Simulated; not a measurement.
# CHSi (doublet): wave-function methods side by side at scale of all distances = 2.447, 6-31G

Aim: climb from Hartree-Fock through coupled cluster and multireference methods for CHSi (doublet) at one geometry and basis, and see what each rung misses.

The runs use an electronic-structure code, Gaussian basis; 6-31G, core rule «outside noble gas», up to 6 orbitals frozen.

Plan: UHF; CCSD(T) on ROHF; CCSD(T) on UHF; BCCD(T) on ROHF; CISD; CCSDT(Q) on ROHF; CCSDT(Q) on UHF; CISDTQ; CASSCF and MRCISD+Q, 3 electrons in 3 orbitals; CASSCF and NEVPT2, 3 electrons in 3 orbitals; CASSCF and MRCISD+Q, 9 electrons in 9 orbitals; CASSCF and NEVPT4(SD), 9 electrons in 9 orbitals; CASSCF and NEVPT2, 9 electrons in 9 orbitals.

24 further runs of the same task are left out: 2 for a known fault of the program, 18 that didn't finish, 4 set aside as unsound or not needed.

**1. What is computed**

The geometry derives from a PBE0/def2-TZVP stationary point (not a proven minimum). All distances are scaled together.

3 atoms, charge 0, spin multiplicity 2.

Atoms are counted from 1 here; the program's logs count them from 0.

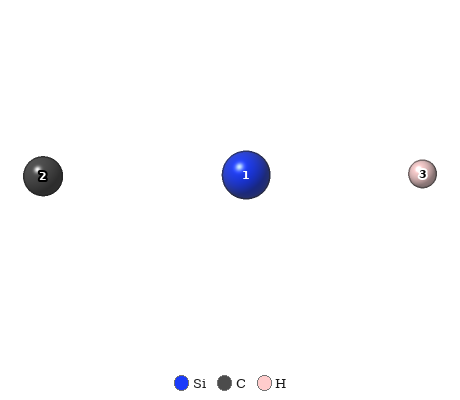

The geometry (silicon blue, carbon dark grey, hydrogen pink); atoms are numbered from 1 in the order of the file.

In the tables R marks a restricted open-shell determinant and U an unrestricted one; 'pair' is the active space of 3 electrons in 3 orbitals; 'valence' is the active space of 9 electrons in 9 orbitals; energies count from the table's Hartree-Fock row.

**2. UHF**

The input, in.yaml:

```yaml
crystal:
  periodic: [false, false, false]
  atoms:
    - {symbol: Si, position_ang: [0.000000, 0.000000, -0.184942]}
    - {symbol: C, position_ang: [0.000000, 0.000000, 4.039241]}
    - {symbol: H, position_ang: [0.000000, 0.000000, -3.854299]}
basis:
  gaussian: {orbitals: 6-31G}
magnetization: {spin_polarized: true, initial_magnetization: 1}
hamiltonian: {xc: hf}
output: {orbitals: {seedname: orbitals}}
```

On the command line:

```sh
$ dft run in.yaml --threads 1 --pin off --events-out ev --progress --plain --max-ram 2393MiB
```

What it wrote (excerpt; [...] marks lines left out):

```text
Functional definition: HF
  name "HF"
  cite "Fock, Z. Phys. 61, 126 (1930) doi:10.1007/BF01340294"
  parent pbe
[...]
300 factors; integrals over basis functions are off by at most 1.9e-4 eV
[...]
mean field -8898.27878965 eV, -327.0057140495 hartree, gradient 8.6e-7 eV, S^2 2.751924; 18 other end points of the search recorded, 0 dependent functions left out
reference -8898.27878965 eV, -327.0057140495 hartree; 11, 10 occupied and 13, 14 virtual orbitals, 300 factors
Total energy: -8898.27878965 eV, -327.0057140495 hartree
```

It took 1.5 s on 1 thread of Arm Neoverse V1, shared host.

From the report: ⟨S²⟩ of the determinant 2.752 (pure doublet: 0.75). The determinant is far from a pure spin state, so its energy mixes those of several spin states (harmless only where they are near-degenerate, as at dissociation).

**3. CCSD(T) on ROHF**

Changes to in.yaml since step 2:

```diff
@@ -8,4 +8,4 @@
   gaussian: {orbitals: 6-31G}
-magnetization: {spin_polarized: true, initial_magnetization: 1}
-hamiltonian: {xc: hf}
-output: {orbitals: {seedname: orbitals}}
+magnetization: {spin_polarized: false, initial_magnetization: 1}
+correlation: {method: ccsd_t, electrons: outside_noble_gas}
+output: {forces: true}
```

Same command.

What it wrote (excerpt; [...] marks lines left out):

```text
Functional definition: HF
  name "HF"
  cite "Fock, Z. Phys. 61, 126 (1930) doi:10.1007/BF01340294"
  parent pbe
[...]
300 factors; integrals over basis functions are off by at most 1.9e-4 eV
[...]
mean field -8894.30332541 eV, -326.8596184336 hartree, gradient 7.6e-7 eV, S^2 0.750000; 22 other end points of the search recorded, 0 dependent functions left out
[...]
determinant -8894.30332541 eV, -326.8596184336 hartree, with singles and doubles -8897.10805373 eV, -326.9626902981 hartree
determinant -8894.23734627 eV, -326.8571937448 hartree, with singles and doubles -8897.03191820 eV, -326.9598923690 hartree
determinant -8894.19255225 eV, -326.8555475948 hartree, with singles and doubles -8897.06101726 eV, -326.9609617397 hartree
determinant -8894.16013944 eV, -326.8543564460 hartree, with singles and doubles -8897.02686540 eV, -326.9597066819 hartree
[...]
6 core orbitals not correlated: weight in the atoms' cores, before any rotation towards them, 1.000 or more for the frozen orbitals, at most 0.000 for the correlated occupied ones
reference -8888.88431973 eV, -326.6604736477 hartree; 5, 4 occupied and 13, 14 virtual orbitals, 300 factors
second order -15.27264767 eV of doubles, -0.00001805 eV of singles
cycle   1  -10.99818796 eV  change   -2.0e-6 eV  update   1.2e-6
[...]
cycle  15  -10.99818255 eV  change    9.3e-7 eV  update   2.9e-7
perturbative correction -0.06211130 eV, -0.0022825482 hartree
WARN: these amplitudes may be one of several solutions (largest doubles amplitude 0.12, level shift 9.42 eV)
[...]
Total energy: -8899.94461357 eV, -327.0669319497 hartree
Atom 0 at     0.000000     0.000000    -0.184942 Å, force    -0.000000     0.000000    -0.068249 eV/Å
Atom 1 at     0.000000     0.000000     4.039241 Å, force     0.000000    -0.000000     0.053717 eV/Å
Atom 2 at     0.000000     0.000000    -3.854299 Å, force     0.000000    -0.000000     0.014532 eV/Å
Dipole moment:     0.000000     0.000000    -0.024712 e Å
```

Run time: 14 s. Hardware: 1 thread of Arm Neoverse V1, shared host.

From the report: correlation -11.0603 eV; T1 0.463; largest double amplitude 0.12. The report flags that the cluster equations may have other roots.

**4. CCSD(T) on UHF**

Changes to in.yaml since step 3:

```diff
@@ -8,3 +8,3 @@
   gaussian: {orbitals: 6-31G}
-magnetization: {spin_polarized: false, initial_magnetization: 1}
+magnetization: {spin_polarized: true, initial_magnetization: 1}
 correlation: {method: ccsd_t, electrons: outside_noble_gas}
```

Same command.

What it wrote (excerpt; [...] marks lines left out):

```text
Functional definition: HF
  name "HF"
  cite "Fock, Z. Phys. 61, 126 (1930) doi:10.1007/BF01340294"
  parent pbe
[...]
300 factors; integrals over basis functions are off by at most 1.9e-4 eV
[...]
mean field -8898.27878965 eV, -327.0057140495 hartree, gradient 8.6e-7 eV, S^2 2.751924; 85 other end points of the search recorded, 0 dependent functions left out
determinant -8898.27878965 eV, -327.0057140495 hartree, with singles and doubles -8899.93526603 eV, -327.0665884337 hartree
determinant -8898.27278429 eV, -327.0054933568 hartree, with singles and doubles -8899.92900712 eV, -327.0663584230 hartree
determinant -8898.27185436 eV, -327.0054591823 hartree, with singles and doubles -8899.93615195 eV, -327.0666209906 hartree
determinant -8898.26349305 eV, -327.0051519099 hartree, with singles and doubles -8899.93239319 eV, -327.0664828587 hartree
[...]
6 core orbitals not correlated: weight in the atoms' cores, before any rotation towards them, 1.000 or more for the frozen orbitals, at most 0.000 for the correlated occupied ones
reference -8898.27185436 eV, -327.0054591823 hartree; 5, 4 occupied and 13, 14 virtual orbitals, 300 factors
second order -1.04469855 eV of doubles, -0.00000000 eV of singles
cycle   1  -1.67616131 eV  change    8.9e-7 eV  update   8.6e-6
[...]
cycle  61  -1.67615216 eV  change   4.9e-10 eV  update   1.1e-9
perturbative correction -0.01821767 eV, -0.0006694871 hartree
[...]
Total energy: -8899.96622419 eV, -327.0677261251 hartree
Atom 0 at     0.000000     0.000000    -0.184942 Å, force     0.000000    -0.000000    -0.104812 eV/Å
Atom 1 at     0.000000     0.000000     4.039241 Å, force    -0.000000    -0.000000    -0.024736 eV/Å
Atom 2 at     0.000000     0.000000    -3.854299 Å, force    -0.000000     0.000000     0.129548 eV/Å
Dipole moment:    -0.000000     0.000000     0.006627 e Å
```

It took 26 s on 1 thread of Arm Neoverse V1, shared host.

From the report: ⟨S²⟩ of the determinant 2.735 (pure doublet: 0.75); correlation -1.6944 eV; T1 0.014; largest double amplitude 0.13. The determinant is far from a pure spin state, so its energy mixes those of several spin states (harmless only where they are near-degenerate, as at dissociation).

**5. BCCD(T) on ROHF**

Changes to in.yaml since step 4:

```diff
@@ -8,4 +8,3 @@
   gaussian: {orbitals: 6-31G}
-magnetization: {spin_polarized: true, initial_magnetization: 1}
-correlation: {method: ccsd_t, electrons: outside_noble_gas}
-output: {forces: true}
+magnetization: {spin_polarized: false, initial_magnetization: 1}
+correlation: {method: bccd_t, electrons: outside_noble_gas}
```

Launched as before.

What it wrote (excerpt; [...] marks lines left out):

```text
Functional definition: HF
  name "HF"
  cite "Fock, Z. Phys. 61, 126 (1930) doi:10.1007/BF01340294"
  parent pbe
[...]
300 factors; integrals over basis functions are off by at most 1.9e-4 eV
[...]
mean field -8894.30332541 eV, -326.8596184336 hartree, gradient 7.6e-7 eV, S^2 0.750000; 22 other end points of the search recorded, 0 dependent functions left out
[...]
determinant -8894.30332541 eV, -326.8596184336 hartree, with singles and doubles -8897.10805373 eV, -326.9626902981 hartree
determinant -8894.23734627 eV, -326.8571937448 hartree, with singles and doubles -8897.03191820 eV, -326.9598923690 hartree
determinant -8894.19255225 eV, -326.8555475948 hartree, with singles and doubles -8897.06101726 eV, -326.9609617397 hartree
determinant -8894.16013944 eV, -326.8543564460 hartree, with singles and doubles -8897.02686540 eV, -326.9597066819 hartree
[...]
determinant -8892.80228121 eV, -326.8044560768 hartree, with singles and doubles -8898.15773353 eV, -327.0012653194 hartree
determinant -8892.73823637 eV, -326.8021024721 hartree, with no singles and doubles
determinant -8888.88431973 eV, -326.6604736477 hartree, with singles and doubles -8899.88250573 eV, -327.0646495285 hartree
unrestricted determinant -8898.27878965 eV, -327.0057140495 hartree, S^2 2.7519
6 core orbitals not correlated: weight in the atoms' cores, before any rotation towards them, 1.000 or more for the frozen orbitals, at most 0.000 for the correlated occupied ones
reference -8888.88431973 eV, -326.6604736477 hartree; 5, 4 occupied and 13, 14 virtual orbitals, 300 factors
second order -15.27264767 eV of doubles, -0.00001805 eV of singles
cycle   1  -11.37250150 eV  change   -3.7e-1 eV  update   7.0e-2
[...]
cycle  32  -11.00488556 eV  change    4.7e-6 eV  update   2.3e-6
perturbative correction -0.01299769 eV, -0.0004776563 hartree
WARN: these amplitudes may be one of several solutions (largest doubles amplitude 0.11, level shift 9.42 eV)
Total energy: -8899.90220298 eV, -327.0653733891 hartree
```

Wall time 13 s (1 thread of Arm Neoverse V1, shared host).

From the report: correlation -11.0179 eV; largest double amplitude 0.11. The report flags that the cluster equations may have other roots.

**6. CISD**

Changes to in.yaml since step 5:

```diff
@@ -9,2 +9,2 @@
 magnetization: {spin_polarized: false, initial_magnetization: 1}
-correlation: {method: bccd_t, electrons: outside_noble_gas}
+correlation: {active_space: {ras: {orbitals: [4, 1, 13], electrons: 9, max_holes: 2, max_particles: 2}, fixed_orbitals: true}}
```

The command is unchanged.

What it wrote (excerpt; [...] marks lines left out):

```text
Functional definition: HF
  name "HF"
  cite "Fock, Z. Phys. 61, 126 (1930) doi:10.1007/BF01340294"
  parent pbe
[...]
300 factors; integrals over basis functions are off by at most 1.9e-4 eV
[...]
mean field -8894.30332541 eV, -326.8596184336 hartree, gradient 8.3e-6 eV, S^2 0.750000; 32 other end points of the search recorded, 0 dependent functions left out
reference -8894.30332541 eV, -326.8596184336 hartree; 11, 10 occupied and 13, 14 virtual orbitals, 300 factors
state -8898.24596162 eV, -327.0045076416 hartree
Total energy: -8898.24596162 eV, -327.0045076416 hartree
```

It took 1.5 s on 1 thread of Arm Neoverse V1, shared host.

From the report: 1,452 determinants.

**7. CCSDT(Q) on ROHF**

Changes to in.yaml since step 6:

```diff
@@ -9,2 +9,2 @@
 magnetization: {spin_polarized: false, initial_magnetization: 1}
-correlation: {active_space: {ras: {orbitals: [4, 1, 13], electrons: 9, max_holes: 2, max_particles: 2}, fixed_orbitals: true}}
+correlation: {method: ccsdt_q, electrons: outside_noble_gas}
```

Same command.

What it wrote (excerpt; [...] marks lines left out):

```text
Functional definition: HF
  name "HF"
  cite "Fock, Z. Phys. 61, 126 (1930) doi:10.1007/BF01340294"
  parent pbe
[...]
484 factors; integrals over basis functions are off by at most 7.3e-8 eV
[...]
mean field -8894.30340906 eV, -326.8596215075 hartree, gradient 3.8e-6 eV, S^2 0.750000; 26 other end points of the search recorded, 0 dependent functions left out
[...]
determinant -8894.30340906 eV, -326.8596215075 hartree, with singles and doubles -8897.10811161 eV, -326.9626924251 hartree
determinant -8894.23739787 eV, -326.8571956412 hartree, with singles and doubles -8897.03196058 eV, -326.9598939264 hartree
determinant -8894.19261096 eV, -326.8555497523 hartree, with singles and doubles -8897.06107748 eV, -326.9609639530 hartree
determinant -8894.16020285 eV, -326.8543587763 hartree, with singles and doubles -8897.02711839 eV, -326.9597159792 hartree
determinant -8894.01536629 eV, -326.8490361311 hartree, with singles and doubles -8896.91998743 eV, -326.9557789892 hartree
[...]
determinant -8888.88437235 eV, -326.6604755817 hartree, with singles and doubles -8899.88259228 eV, -327.0646527093 hartree
unrestricted determinant -8898.27887597 eV, -327.0057172217 hartree, S^2 2.7519
6 core orbitals not correlated: weight in the atoms' cores, before any rotation towards them, 1.000 or more for the frozen orbitals, at most 0.000 for the correlated occupied ones
reference -8888.88437235 eV, -326.6604755817 hartree; 5, 4 occupied and 13, 14 virtual orbitals, 484 factors
second order -15.27270089 eV of doubles, -0.00001807 eV of singles
cycle   1  -10.99821719 eV  change    2.7e-6 eV  update   1.4e-2
[...]
the amplitudes didn't converge, or were refused; trying again from first-order amplitudes
[...]
cycle  73  -11.63470031 eV  change    3.2e-7 eV  update   2.1e-7
perturbative correction 2.67122545 eV, 0.0981657247 hartree
WARN: the results are in doubt because among natural orbitals full CI differs from the method by -1.673 eV
WARN: the method's energy lies above the unrestricted determinant's, so it is not that of the lowest state
Total energy: -8897.84784721 eV, -326.9898772069 hartree
In doubt: among natural orbitals full CI differs from the method by -1.673 eV
```

Wall time 38 s (1 thread of Arm Neoverse V1, shared host).

From the report: correlation -8.9635 eV; T1 0.047; largest double amplitude 0.91. Mind the lines of doubt at the end of the log.

**8. CCSDT(Q) on UHF**

Changes to in.yaml since step 7:

```diff
@@ -8,3 +8,3 @@
   gaussian: {orbitals: 6-31G}
-magnetization: {spin_polarized: false, initial_magnetization: 1}
+magnetization: {spin_polarized: true, initial_magnetization: 1}
 correlation: {method: ccsdt_q, electrons: outside_noble_gas}
```

Same command.

What it wrote (excerpt; [...] marks lines left out):

```text
Functional definition: HF
  name "HF"
  cite "Fock, Z. Phys. 61, 126 (1930) doi:10.1007/BF01340294"
  parent pbe
[...]
484 factors; integrals over basis functions are off by at most 7.3e-8 eV
[...]
mean field -8898.27887597 eV, -327.0057172217 hartree, gradient 3.5e-6 eV, S^2 2.751924; 86 other end points of the search recorded, 0 dependent functions left out
determinant -8898.27887597 eV, -327.0057172217 hartree, with singles and doubles -8899.93534698 eV, -327.0665914087 hartree
determinant -8898.27280139 eV, -327.0054939853 hartree, with singles and doubles -8899.92901643 eV, -327.0663587651 hartree
determinant -8898.27187037 eV, -327.0054597709 hartree, with singles and doubles -8899.93616140 eV, -327.0666213379 hartree
determinant -8898.26351108 eV, -327.0051525726 hartree, with singles and doubles -8899.93240279 eV, -327.0664832118 hartree
[...]
determinant -8896.82568674 eV, -326.9523135025 hartree, with singles and doubles -8899.62822507 eV, -327.0553048865 hartree
determinant -8896.78689208 eV, -326.9508878251 hartree, with singles and doubles -8899.60879979 eV, -327.0545910209 hartree
determinant -8896.77902507 eV, -326.9505987179 hartree, with singles and doubles -8899.60684276 eV, -327.0545191014 hartree
6 core orbitals not correlated: weight in the atoms' cores, before any rotation towards them, 1.000 or more for the frozen orbitals, at most 0.000 for the correlated occupied ones
reference -8898.27187037 eV, -327.0054597709 hartree; 5, 4 occupied and 13, 14 virtual orbitals, 484 factors
second order -1.04471245 eV of doubles, -0.00000000 eV of singles
cycle   1  -1.40878506 eV  change   -3.6e-1 eV  update   5.9e-2
[...]
cycle 106  -1.72002297 eV  change   -1.2e-7 eV  update   6.7e-7
perturbative correction -0.00187466 eV, -0.0000688926 hartree
Total energy: -8899.99376801 eV, -327.0687383420 hartree
```

Wall time 44 s (1 thread of Arm Neoverse V1, shared host).

From the report: ⟨S²⟩ of the determinant 2.735 (pure doublet: 0.75); correlation -1.7219 eV; T1 0.030; largest double amplitude 0.40. The determinant is far from a pure spin state, so its energy mixes those of several spin states (harmless only where they are near-degenerate, as at dissociation).

**9. CISDTQ**

Changes to in.yaml since step 8:

```diff
@@ -8,3 +8,3 @@
   gaussian: {orbitals: 6-31G}
-magnetization: {spin_polarized: true, initial_magnetization: 1}
-correlation: {method: ccsdt_q, electrons: outside_noble_gas}
+magnetization: {spin_polarized: false, initial_magnetization: 1}
+correlation: {active_space: {ras: {orbitals: [4, 1, 13], electrons: 9, max_holes: 4, max_particles: 4}, fixed_orbitals: true}}
```

Launched as before.

What it wrote (excerpt; [...] marks lines left out):

```text
Functional definition: HF
  name "HF"
  cite "Fock, Z. Phys. 61, 126 (1930) doi:10.1007/BF01340294"
  parent pbe
[...]
300 factors; integrals over basis functions are off by at most 1.9e-4 eV
[...]
mean field -8894.30332541 eV, -326.8596184336 hartree, gradient 8.3e-6 eV, S^2 0.750000; 32 other end points of the search recorded, 0 dependent functions left out
reference -8894.30332541 eV, -326.8596184336 hartree; 11, 10 occupied and 13, 14 virtual orbitals, 300 factors
state -8899.92688920 eV, -327.0662805908 hartree
Total energy: -8899.92688920 eV, -327.0662805908 hartree
```

Run time: 27 s. Hardware: 1 thread of Arm Neoverse V1, shared host.

From the report: 254,752 determinants.

**10. CASSCF and MRCISD+Q, 3 electrons in 3 orbitals**

Changes to in.yaml since step 9:

```diff
@@ -9,2 +9,2 @@
 magnetization: {spin_polarized: false, initial_magnetization: 1}
-correlation: {active_space: {ras: {orbitals: [4, 1, 13], electrons: 9, max_holes: 4, max_particles: 4}, fixed_orbitals: true}}
+correlation: {method: fic_mrcisd_q, electrons: outside_noble_gas, active_space: {window: {electrons: 3, orbitals: 3}}}
```

Same command.

What it wrote (excerpt; [...] marks lines left out):

```text
Functional definition: HF
  name "HF"
  cite "Fock, Z. Phys. 61, 126 (1930) doi:10.1007/BF01340294"
  parent pbe
[...]
300 factors; integrals over basis functions are off by at most 1.9e-4 eV
[...]
mean field -8894.30332541 eV, -326.8596184336 hartree, gradient 8.3e-6 eV, S^2 0.750000; 32 other end points of the search recorded, 0 dependent functions left out
reference -8894.30332541 eV, -326.8596184336 hartree; 11, 10 occupied and 13, 14 virtual orbitals, 300 factors
state -8896.64691776 eV, -326.9457438637 hartree
contracted CI cycle   1: correlation 0.00000000 eV, 0.0000000000 hartree, residual 7.97e0 eV
contracted CI cycle   2: correlation -1.91421827 eV, -0.0703462240 hartree, residual 1.36e0 eV
contracted CI cycle   3: correlation -1.96990102 eV, -0.0723925271 hartree, residual 3.18e-1 eV
contracted CI cycle   4: correlation -1.97628620 eV, -0.0726271784 hartree, residual 2.13e-1 eV
[...]
contracted CI cycle  32: correlation -2.19425337 eV, -0.0806373241 hartree, residual 7.44e-4 eV
contracted CI cycle  33: correlation -2.19425341 eV, -0.0806373255 hartree, residual 7.82e-4 eV
contracted CI cycle  34: correlation -2.19425345 eV, -0.0806373268 hartree, residual 5.43e-4 eV
contracted CI cycle  35: correlation -2.19425346 eV, -0.0806373272 hartree, residual 2.69e-4 eV
contracted CI cycle  36: correlation -2.19425346 eV, -0.0806373273 hartree, residual 1.28e-4 eV
state -8895.87649423 eV, -326.9174313214 hartree; corrected -8898.31202094 eV, -327.0069352770 hartree
state -8893.17666128 eV, -326.8182142904 hartree; corrected -8899.13869895 eV, -327.0373151337 hartree
the orbitals are reached from a further start. From the first start the search ends at -8895.90525479 eV, -326.9184882522 hartree
WARN: the results are in doubt because another end's mean lies 3.470 eV lower, and its corrected mean 0.324 eV higher
Total energy: -8899.13869895 eV, -327.0373151337 hartree
In doubt: another end's mean lies 3.470 eV lower, and its corrected mean 0.324 eV higher
```

It took 3 s on 1 thread of Arm Neoverse V1, shared host.

From the report: 2 determinants; active occupations 1.96, 1.00, 0.04. The program marks this result as in doubt; its last lines say why.

(Part 1 of 2 ends here.)
